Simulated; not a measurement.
**Optical response of a layer of NaLiH2Pd (model structure)**

Wanted: the polarisability per area and the absorbance of a NaLiH2Pd (model structure) sheet. The structure is a model built here, which may or may not match a known phase.

Main program and level: unnamed code; DFT, PBE, plane-wave PAW, default files, scalar-relativistic, independent-particle optical response without local fields.

## 1. Starting point

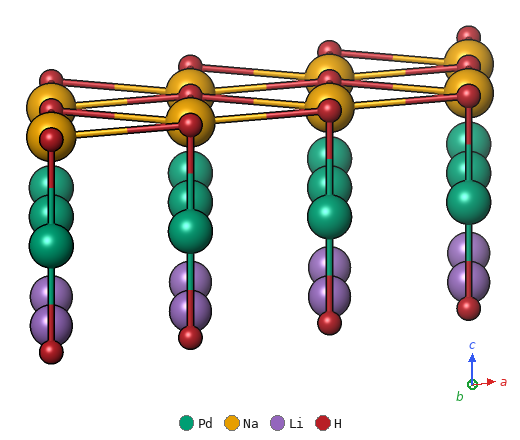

The starting structure, seen nearly edge on (palladium teal, sodium orange, lithium purple, hydrogen red). 3×2×1 cells are drawn. Some periodic images of atoms are drawn too.

The cell holds 5 atoms: 1 Pd, 1 Na, 1 Li and 2 H. Its edges and angles: a = 3.309 Å, b = 4.680 Å, c = 30.989 Å, α = 90.0°, β = 90.0°, γ = 45.0°. The Li of the upper face replaced by Na in a single layer of Li2H2Pd. Vacuum lies along c. The height across the vacuum is the one that the program set for its solve, not the one typed.

## 2. Relaxation

The structure was built or cut out here, so it is relaxed before any spectrum is computed.

This step: DFT, PBE, plane-wave PAW, default files, scalar-relativistic, relaxation.

The input, input.yaml:

```yaml
crystal:
  lattice:
    - [3.30926821, 0.0, 0.0]
    - [3.30926821, 3.30926821, 0.0]
    - [0.0, 0.0, 19.34437535]
  atoms:
    - { symbol: Pd, position: [0.0, 0.0, 0.5] }
    - { symbol: Na, position: [0.0, 0.5, 0.58257752] }
    - { symbol: Li, position: [0.0, 0.5, 0.41742248] }
    - { symbol: H, position: [0.0, 0.0, 0.40708786] }
    - { symbol: H, position: [0.0, 0.0, 0.59291214] }
  periodic: [true, true, false]
kpoints:
  mp_grid: { grid: [11, 11, 1] }
scf:
  occupations: { method: fermi_dirac, width: 0.05 }
hamiltonian:
  xc: pbe
  pseudopotentials: { kind: paw }
output:
  forces: true
  stress: true
relax:
  f_tol: 0.02
  max_steps: 50
  cell: {}
```

Command:

```
> dft run input.yaml --threads 4 --pin off --max-ram 8192MiB --backend cpu --events-out ev --progress --plain --runs-dir out
```

Numbers of over 12 decimals in the logs are rounded to 6 here.

Output:

```text
Warning: crystal.periodic: the lattice vector that does not repeat stood 0.000° off the slab's normal, 19.344 Å along it as the deck builds it. The run solves the slab on a vector along the normal, 30.989 Å long, with every atom where it was (on the deck's vector they left 15.75 Å outside them, and the widest stretch free of ions among them is 1.60 Å). A fractional position that the run reports is one of the run's ce [...]
crystal.periodic: the lattice vector that does not repeat stood 0.000° off the slab's normal, 19.344 Å along it as the deck builds it. The run solves the slab on a vector along the normal, 30.989 Å long, with every atom where it was (on the deck's vector they left 15.75 Å outside them, and the widest stretch free of ions among them is 1.60 Å). A fractional position that the run reports is one of the run's cell, which [...]
Engine: dft, x86_64-unknown-linux-gnu
Pseudopotentials: kind: paw
Pseudopotential: Pd, paw, valence charge 18, recommended cutoff 420 eV (normal), Pd.paw
Pseudopotential: Na, paw, valence charge 9, recommended cutoff 420 eV (normal), Na.paw
Pseudopotential: Li, paw, valence charge 3, recommended cutoff 420 eV (normal), Li.paw
Pseudopotential: H, paw, valence charge 1, recommended cutoff 420 eV (normal), H.paw
Functional definition: PBE
  parameter kappa = 0.804
  parameter beta = 0.066725
  exchange = pbe_x(kappa = kappa, mu = beta*pi^2/3)
  correlation = pbe_c(beta = beta)
Crystal: 5 atoms, lattice volume = 339.372 Å³
Basis set: ecut = 420 eV, 6719 PW (Γ), exchange–correlation on 48×64×432 points (8 copies of the dense FFT grid, shifted against one another)
Bands: 21, of which v1, the nominal top of the filled ones, is band 16 counted from 1 (15 counted from 0)
Symmetry: 8 space group operations
Space group: P4mm (ITA 99), of the structure as read, at distance tolerance 7.0e-5 Å
k-points: 21 of 121
Non-local potential: Pd, projectors of the file, l = 0: 2, l = 1: 2, l = 2: 2, l = 3: 1
Non-local potential: Na, projectors of the file, l = 0: 3, l = 1: 2, l = 2: 1
Non-local potential: Li, projectors of the file, l = 0: 3, l = 1: 2, l = 2: 1
Non-local potential: H, projectors of the file, l = 0: 2, l = 1: 1
PAW form: soft (Blöchl's): semilocal exchange-correlation on the pseudo side does not see the compensation charge
PAW one-centre angular grid: Pd, 590 points (default); XC on 64 Gauss nodes
PAW one-centre angular grid: Na, 110 points (default); XC on 64 Gauss nodes
PAW one-centre angular grid: Li, 110 points (default); XC on 64 Gauss nodes
PAW one-centre angular grid: H, 110 points (default); XC on 64 Gauss nodes
Initial density: superposition of atomic densities (neutral atoms: chi_scale 0, normalization atom), corrected by the library's trained network
Initial wavefunctions: pseudopotential atomic-orbital guess
Functional: x = pbe(κ = 0.804, μ = 0.219515), c = pbe(β = 0.066725)
SCF iter   1: F=—  HF=-8696.877351 eV  |F-HF|=—  |Δ(HF+E_count)|=         —  Δρ=2.50e-3  dr2=8.39e-2  ethr=1.77e-3  ⟨swp⟩=10.7  Hψ=2885  notcnv=0
preconditioner: auto → LDOS  [insulator: Δε(μ)=0.477 eV  Ē_g=6.077 eV  σ=0.050 eV  W_gap=0.52  n_scr=18 (ndim 8)  ℏωp=7.5 eV  f_vac=0.779  D(μ)=0.84/eV (n_scr^D=6)  ε∞_Penn≈2.5  β→1.0]
SCF iter   2: F=—  HF=-8696.870259 eV  |F-HF|=—  |Δ(HF+E_count)|=   7.09e-3  Δρ=3.01e-3  dr2=3.53e-2  ethr=2.62e-4  ⟨swp⟩=4.1  Hψ=1145  notcnv=0  defer=5
SCF iter   3: F=—  HF=-8696.865147 eV  |F-HF|=—  |Δ(HF+E_count)|=   5.11e-3  Δρ=1.05e-3  dr2=5.41e-3  ethr=1.10e-4  ⟨swp⟩=3.0  Hψ=747  notcnv=0  defer=5
SCF iter   4: F=—  HF=-8696.864482 eV  |F-HF|=—  |Δ(HF+E_count)|=   6.66e-4  Δρ=2.48e-4  dr2=4.93e-4  ethr=1.69e-5  ⟨swp⟩=2.1  Hψ=666  notcnv=0  defer=5
SCF iter   5: F=—  HF=-8696.864397 eV  |F-HF|=—  |Δ(HF+E_count)|=   8.50e-5  Δρ=8.71e-5  dr2=2.52e-5  ethr=1.54e-6  ⟨swp⟩=2.8  Hψ=722  notcnv=0  defer=5
SCF iter   6: F=—  HF=-8696.864467 eV  |F-HF|=—  |Δ(HF+E_count)|=   7.02e-5  Δρ=1.57e-5  dr2=1.20e-6  ethr=7.87e-8  ⟨swp⟩=3.0  Hψ=779  notcnv=0  defer=5
SCF iter   7: F=—  HF=-8696.864467 eV  |F-HF|=—  |Δ(HF+E_count)|=   5.39e-7  Δρ=3.18e-6  dr2=1.22e-7  ethr=3.77e-9  ⟨swp⟩=2.4  Hψ=706  notcnv=0  defer=5
SCF iter   8: F=-8696.864467 eV  HF=-8696.864467 eV  |F-HF|=2.86e-9  |Δ(HF+E_count)|=   1.69e-7  Δρ=8.86e-7  dr2=8.32e-9  ethr=3.13e-10  ⟨swp⟩=5.1  Hψ=1564  notcnv=0
SCF 1 converged in 8 iterations: F = -8696.864467 eV  dr2 = 8.32e-9
  greatest PAW one-centre occupation: 1.000 electrons in one spin orbital (limit 2), on the Li atom at site 2 (counted from 0), in its partial waves of l = 0
relax step   1: F+E_penalty+E_count = -8696.86446748 eV  Δ(F+E_penalty+E_count) = +0.000e0 eV  max|allowed force component| = 8.134e-1 eV/Å  Δτ_max = 0.0000 Å  P = -0.201 N/m  Ω = 339.372 Å³  fix = [c, alpha, beta]  reactions: c -0.000 N/m  (8 SCF iters, dr2 threshold 1.00e-7 eV, accepted)
Crystal: 5 atoms, lattice volume = 338.426 Å³
Basis set: ecut = 420 eV, 6679 PW (Γ), exchange–correlation on 48×64×432 points (8 copies of the dense FFT grid, shifted against one another)
Initial density: handed on by an earlier stage of this run
Initial wavefunctions: those handed on with the density
iter 1 solved again at ethr=6.08e-4 eV; its pass at ethr=3.10e-3 eV (dr2=1.95e-1 eV) is discarded
SCF iter   1: F=—  HF=-8697.061504 eV  |F-HF|=—  |Δ(HF+E_count)|=         —  Δρ=7.26e-3  dr2=2.02e-1  ethr=6.08e-4  ⟨swp⟩=1.8  Hψ=2659  notcnv=0
preconditioner: auto → LDOS  [metal: Δε(μ)=0.117 eV  Ē_g=6.310 eV  σ=0.050 eV  W_gap=0.48  n_scr=18 (ndim 8)  ℏωp=7.6 eV  f_vac=0.792  D(μ)=0.76/eV (n_scr^D=6)  β→1.0]
SCF iter   2: F=—  HF=-8697.060575 eV  |F-HF|=—  |Δ(HF+E_count)|=   9.29e-4  Δρ=2.84e-3  dr2=1.79e-1  ethr=6.08e-4  ⟨swp⟩=4.3  Hψ=1397  notcnv=0  defer=4
SCF iter   3: F=—  HF=-8697.028504 eV  |F-HF|=—  |Δ(HF+E_count)|=   3.21e-2  Δρ=1.22e-3  dr2=9.64e-3  ethr=5.59e-4  ⟨swp⟩=3.2  Hψ=776  notcnv=0  defer=4
SCF iter   4: F=—  HF=-8697.028561 eV  |F-HF|=—  |Δ(HF+E_count)|=   5.77e-5  Δρ=1.01e-3  dr2=4.52e-3  ethr=3.01e-5  ⟨swp⟩=3.1  Hψ=918  notcnv=0  defer=6
SCF iter   5: F=—  HF=-8697.027823 eV  |F-HF|=—  |Δ(HF+E_count)|=   7.38e-4  Δρ=9.36e-5  dr2=2.69e-4  ethr=1.41e-5  ⟨swp⟩=2.4  Hψ=719  notcnv=0  defer=6
SCF iter   6: F=—  HF=-8697.027964 eV  |F-HF|=—  |Δ(HF+E_count)|=   1.40e-4  Δρ=1.21e-4  dr2=1.32e-4  ethr=8.40e-7  ⟨swp⟩=2.4  Hψ=701  notcnv=0  defer=6
SCF iter   7: F=—  HF=-8697.027965 eV  |F-HF|=—  |Δ(HF+E_count)|=   1.33e-6  Δρ=4.74e-5  dr2=2.27e-5  ethr=4.11e-7  ⟨swp⟩=3.0  Hψ=779  notcnv=0  defer=6
[...]
Crystal: 5 atoms, lattice volume = 336.832 Å³
Basis set: ecut = 420 eV, 6663 PW (Γ), exchange–correlation on 48×64×432 points (8 copies of the dense FFT grid, shifted against one another)
iter 1 solved again at ethr=2.24e-5 eV; its pass at ethr=3.10e-3 eV (dr2=7.15e-3 eV) is discarded
SCF iter   1: F=—  HF=-8697.030891 eV  |F-HF|=—  |Δ(HF+E_count)|=         —  Δρ=5.76e-4  dr2=7.10e-3  ethr=2.24e-5  ⟨swp⟩=2.1  Hψ=2410  notcnv=0
preconditioner: auto → LDOS  [metal: Δε(μ)=0.099 eV  Ē_g=6.080 eV  σ=0.050 eV  W_gap=0.41  n_scr=18 (ndim 8)  ℏωp=7.6 eV  f_vac=0.786  D(μ)=0.77/eV (n_scr^D=6)  β→1.0]
SCF iter   2: F=—  HF=-8697.030170 eV  |F-HF|=—  |Δ(HF+E_count)|=   7.22e-4  Δρ=4.28e-4  dr2=1.37e-3  ethr=2.22e-5  ⟨swp⟩=2.3  Hψ=705  notcnv=0
SCF iter   3: F=—  HF=-8697.030173 eV  |F-HF|=—  |Δ(HF+E_count)|=   3.35e-6  Δρ=4.51e-4  dr2=9.75e-4  ethr=4.29e-6  ⟨swp⟩=3.0  Hψ=911  notcnv=0
SCF iter   4: F=—  HF=-8697.030009 eV  |F-HF|=—  |Δ(HF+E_count)|=   1.64e-4  Δρ=7.04e-5  dr2=8.26e-5  ethr=3.05e-6  ⟨swp⟩=2.2  Hψ=657  notcnv=0
SCF iter   5: F=—  HF=-8697.030072 eV  |F-HF|=—  |Δ(HF+E_count)|=   6.23e-5  Δρ=4.48e-5  dr2=3.38e-5  ethr=2.58e-7  ⟨swp⟩=2.2  Hψ=645  notcnv=0
SCF iter   6: F=—  HF=-8697.030070 eV  |F-HF|=—  |Δ(HF+E_count)|=   1.66e-6  Δρ=1.23e-5  dr2=3.83e-6  ethr=1.06e-7  ⟨swp⟩=2.4  Hψ=599  notcnv=0
SCF iter   7: F=—  HF=-8697.030071 eV  |F-HF|=—  |Δ(HF+E_count)|=   7.31e-7  Δρ=1.21e-5  dr2=1.09e-6  ethr=1.20e-8  ⟨swp⟩=2.8  Hψ=648  notcnv=0
SCF iter   8: F=-8697.030071 eV  HF=-8697.030071 eV  |F-HF|=5.86e-8  |Δ(HF+E_count)|=   2.29e-7  Δρ=5.54e-6  dr2=1.09e-7  ethr=1.56e-9  ⟨swp⟩=5.8  Hψ=1609  notcnv=0
SCF 3 converged in 8 iterations: F = -8697.030071 eV  dr2 = 1.09e-7
relax step   3: F+E_penalty+E_count = -8697.03007084 eV  Δ(F+E_penalty+E_count) = -2.102e-3 eV  max|allowed force component| = 9.597e-2 eV/Å  Δτ_max = 0.0403 Å  P = -0.157 N/m  Ω = 336.832 Å³  energy of the carried Pulay correction = +2.199e-4 eV  fix = [c, alpha, beta]  reactions: c -0.000 N/m  (8 SCF iters, dr2 threshold 5.00e-7 eV, accepted)
[...]
relax step   4: F+E_penalty+E_count = -8697.03084189 eV  Δ(F+E_penalty+E_count) = -7.710e-4 eV  max|allowed force component| = 8.271e-3 eV/Å  Δτ_max = 0.0086 Å  P = -0.104 N/m  Ω = 336.469 Å³  energy of the carried Pulay correction = +2.515e-4 eV  fix = [c, alpha, beta]  reactions: c -0.000 N/m  (6 SCF iters, dr2 threshold 5.00e-7 eV, accepted)
[...]
relax step   5: F+E_penalty+E_count = -8697.03104024 eV  Δ(F+E_penalty+E_count) = -1.984e-4 eV  max|allowed force component| = 3.277e-3 eV/Å  Δτ_max = 0.0019 Å  P = -0.051 N/m  Ω = 335.704 Å³  energy of the carried Pulay correction = +3.182e-4 eV  fix = [c, alpha, beta]  reactions: c -0.000 N/m  (7 SCF iters, dr2 threshold 1.46e-8 eV, accepted)
[...]
relax step   6: F+E_penalty+E_count = -8697.03120778 eV  Δ(F+E_penalty+E_count) = -1.675e-4 eV  max|allowed force component| = 4.344e-3 eV/Å  Δτ_max = 0.0051 Å  P = -0.002 N/m  Ω = 334.635 Å³  energy of the carried Pulay correction = +4.115e-4 eV  fix = [c, alpha, beta]  reactions: c -0.000 N/m  (8 SCF iters, dr2 threshold 3.50e-9 eV, accepted)
Initial wavefunctions: pseudopotential atomic-orbital guess (no wavefunctions were taken with the density)
iter 1 solved again at ethr=4.25e-6 eV; its pass at ethr=3.10e-3 eV (dr2=1.36e-3 eV) is discarded
SCF iter   1: F=—  HF=-8697.030719 eV  |F-HF|=—  |Δ(HF+E_count)|=         —  Δρ=1.51e-5  dr2=1.62e-7  ethr=4.25e-6  ⟨swp⟩=4.0  Hψ=4160  notcnv=0
eigensolver tolerance schedule: the retry pair's looser diagonalisation over-reported the residual by 8385.70 of it (diagonalisation noise at an unbounded share of the residual, at the tolerance the schedule requests for it); recorded, not acted on — ethr = c·dr2/N_el stays at c = 1.0e-1
preconditioner: auto → LDOS  [metal: Δε(μ)=0.099 eV  Ē_g=6.143 eV  σ=0.050 eV  W_gap=0.44  n_scr=18 (ndim 8)  ℏωp=7.6 eV  f_vac=0.787  D(μ)=0.83/eV (n_scr^D=6)  β→1.0]
SCF iter   2: F=—  HF=-8697.030791 eV  |F-HF|=—  |Δ(HF+E_count)|=   7.18e-5  Δρ=8.32e-6  dr2=2.26e-7  ethr=5.07e-10  ⟨swp⟩=4.8  Hψ=1307  notcnv=0
SCF iter   3: F=—  HF=-8697.030791 eV  |F-HF|=—  |Δ(HF+E_count)|=   5.55e-8  Δρ=3.94e-6  dr2=5.52e-8  ethr=5.07e-10  ⟨swp⟩=2.0  Hψ=653  notcnv=0
SCF iter   4: F=—  HF=-8697.030791 eV  |F-HF|=—  |Δ(HF+E_count)|=   1.09e-8  Δρ=2.75e-6  dr2=2.19e-8  ethr=1.72e-10  ⟨swp⟩=3.4  Hψ=829  notcnv=0
SCF iter   5: F=—  HF=-8697.030791 eV  |F-HF|=—  |Δ(HF+E_count)|=   5.89e-9  Δρ=7.91e-7  dr2=1.81e-9  ethr=6.86e-11  ⟨swp⟩=2.3  Hψ=627  notcnv=0
SCF iter   6: F=—  HF=-8697.030791 eV  |F-HF|=—  |Δ(HF+E_count)|=  5.66e-10  Δρ=2.15e-7  dr2=1.85e-10  ethr=5.65e-12  ⟨swp⟩=2.4  Hψ=784  notcnv=0
SCF iter   7: F=-8697.030791 eV  HF=-8697.030791 eV  |F-HF|=5.46e-12  |Δ(HF+E_count)|=  1.56e-10  Δρ=2.08e-8  dr2=7.78e-12  ethr=1.00e-12  ⟨swp⟩=7.0  Hψ=2601  notcnv=0
SCF 7 converged in 7 iterations: F = -8697.030791 eV  dr2 = 7.78e-12
relax step   7: F+E_penalty+E_count = -8697.03079078 eV  Δ(F+E_penalty+E_count) = +4.170e-4 eV  max|allowed force component| = 4.259e-3 eV/Å  Δτ_max = 0.0000 Å  P = -0.002 N/m  Ω = 334.635 Å³  fix = [c, alpha, beta]  reactions: c -0.000 N/m  stress off target by 2.03e-3 N/m on what of the cell is left free  SCF on the basis re-selected at this cell (its energy is not comparable with the rows above)  (7 SCF iters)
basis re-selected at this cell: Δ(F+E_penalty+E_count) = +4.170e-4 eV, ΔP = -0.000 N/m vs the last step (what re-selecting the basis moved, of the pressure what is left beyond the Pulay correction that the steps carried, after the strain that the cell walked since its last selection, with what the two solves' SCF thresholds leave and, on support functions, any second-order correction that the steps lacked; it is no m [...]
SCF converged after 7 iterations
Free energy (F): -8697.030791 eV
Harris-Foulkes:  -8697.030791 eV  (|F-HF|=5.46e-12)
Internal energy: -8697.024047 eV  (E = F + TS)
E sigma→0 (E₀):  -8697.027419 eV
Entropy (-TS):   -0.006744 eV (-1.349 meV/atom)
Fermi energy:    -2.079510 eV
--- Per-component energies (eV) ---
  E_band       = -927.547968
  E_kinetic    = 685.245805
  E_local      = -59432.151994  (includes V_loc(G=0)·N_el)
  E_nonlocal   = 301.400405
  E_hartree    = 29100.702481
  E_xc         = -236.942718
  E_vxc        = -299.435443  (∫ρ·V_xc dr)
  E_paw        = -4035.747317  (= ΣΔE_a)
  E_vpaw       = -384.010008  (= ΣTr[D̂ρ^β])
  E_aug_tail   = -0.002055  (compensation charges beyond the density's cutoff)
  E_ewald      = 24920.471346
  E_smearing   = -0.006744  (= −TS)
  E_closure    = -0.000000  (closes the sum)
  Σ components = -8697.030791   (vs F -8697.030791, Δ=0.00e0)
--- Forces (eV/Å), atoms counted from 1 ---
  atom   1  Pd     0.00000000     0.00000000     0.00257456
  atom   2  Na     0.00000000     0.00000000     0.00157363
  atom   3  Li     0.00000000     0.00000000    -0.00291974
  atom   4  H      0.00000000     0.00000000     0.00302815
  atom   5  H      0.00000000     0.00000000    -0.00425904
  max |Σ_I F_I| component: 2.44e-6 eV/Å
--- 2D stress c σ (N/m, compression-positive) ---
       -0.002025       0.000000       0.000000
        0.000000      -0.002025       0.000000
        0.000000       0.000000       0.000000
  P = ½ c Tr σ = -0.0020 N/m
--- Relaxed structure (6 steps of the walk, 6 accepted, 1 SCFs on fresh bases) ---
  F+E_penalty+E_count = -8697.03079078 eV   max|allowed force component| = 4.259e-3 eV/Å   (the final SCF, on the basis selected at the relaxed cell)
  cell:  # Å, volume = 334.6351 Å³
    - [3.286092, 0, 0.0]
    - [3.286092, 3.286092, 0.0]
    - [0.0, 0.0, 30.989309]
  atoms:
    - { symbol: Pd, position: [-5.827990963416459e-18, 0, 0.308910] }
    - { symbol: Na, position: [0.0, 0.5, 0.365717] }
    - { symbol: Li, position: [0.0, 0.5, 0.265854] }
    - { symbol: H, position: [2.112841976417464e-18, 0, 0.255277] }
    - { symbol: H, position: [-9.64507686891414e-18, 0, 0.364811] }
```

Run time: 7.9 s. Hardware: 4 threads of AMD EPYC 9R45, shared host; peak memory 0.8 GiB.

With the open boundary the program solves in a cell lengthened to 31.0 Å along the normal; volumes below are of that cell.

Step by step:

```
step  energy less that of the first step (eV)  largest force component (eV/Å)  volume (Å³)
   1                                   0.0000                          0.8134       339.37
   2                                  -0.1635                          0.1274       338.43
   3                                  -0.1656                          0.0960       336.83
   4                                  -0.1664                          0.0083       336.47
   5                                  -0.1666                          0.0033       335.70
   6                                  -0.1667                          0.0043       334.63
  7*                                  -0.1663                          0.0043       334.63
```

Relaxation steps marked * repeat the geometry before them on a plane-wave basis chosen anew for their cell, so energy and pressure can jump there.

Forces are held to the 8 operations that the run works with; a distortion that breaks them can't arise in this run.

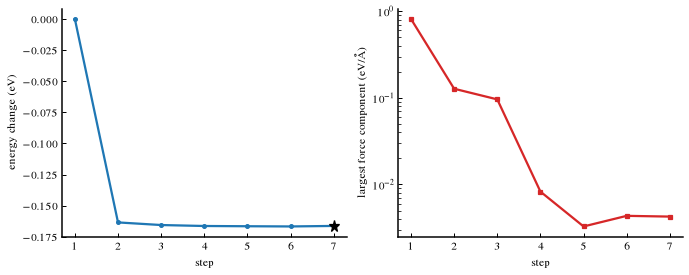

Energy and largest force along the relaxation. Stars mark steps on a basis chosen anew.

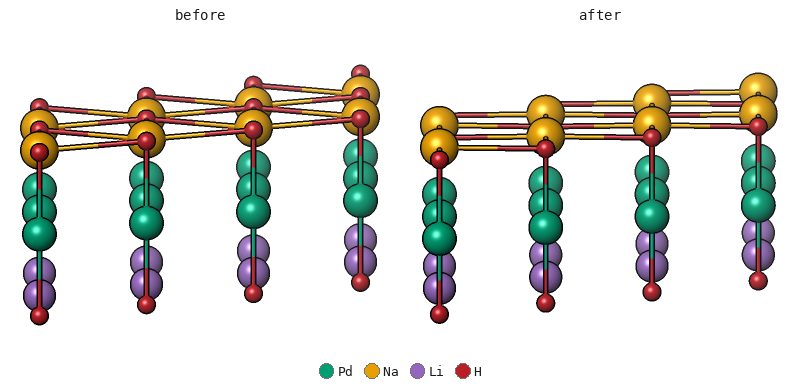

The structure before and after the relaxation, drawn at the same scale.

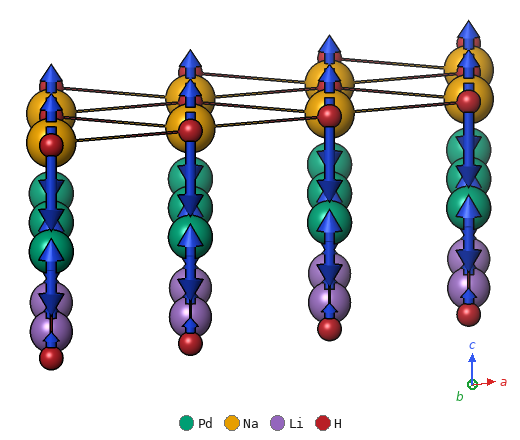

Displacements in the relaxation, exaggerated, measured against the changing cell; the longest in the cell stands for 0.16 Å. 3×2×1 cells are drawn. Some periodic images of atoms are drawn too.

```csv
cell as run,before,after,change
a (Å),3.309,3.286,-0.7 %
b (Å),4.680,4.647,-0.7 %
```

The atoms that moved most (Å, along periodic axes as changes of fractional coordinates times the final cell, across vacuum about the mean position):

| atom | dx | dy | dz | length |
| --- | --- | --- | --- | --- |
| H5 | 0.000 | 0.000 | -0.164 | 0.164 |
| Li3 | 0.000 | 0.000 | 0.164 | 0.164 |
| Pd1 | 0.000 | 0.000 | -0.099 | 0.099 |
| Na2 | 0.000 | 0.000 | 0.064 | 0.064 |
| H4 | 0.000 | 0.000 | 0.036 | 0.036 |

Final coordinates:

```cif
data_structure
_symmetry_space_group_name_H-M 'P 1'
_symmetry_Int_Tables_number 1
_cell_length_a 3.2861
_cell_length_b 4.6472
_cell_length_c 30.9893
_cell_angle_alpha 90.000
_cell_angle_beta 90.000
_cell_angle_gamma 45.000
_cell_volume 334.64
loop_
_atom_site_label
_atom_site_type_symbol
_atom_site_fract_x
_atom_site_fract_y
_atom_site_fract_z
_atom_site_occupancy
Pd1 Pd 0.00000 0.00000 0.30891 1
Na2 Na 0.00000 0.50000 0.36572 1
Li3 Li 0.00000 0.50000 0.26585 1
H4 H 0.00000 0.00000 0.25528 1
H5 H 0.00000 0.00000 0.36481 1
```

The relaxation ends with a largest force component of 0.0043 eV/Å.

(Continued in part 2 of 2.)

[Logs are printed without paths, hosts, clocks, repeated set-up lines and the standing remarks that a program may print on its own settings, such as how far it seeks lower states.]

[Hosts, paths, dates, database ids (printed as entryN), source tags and the programs' standing remarks are cut or masked in the printed files.]
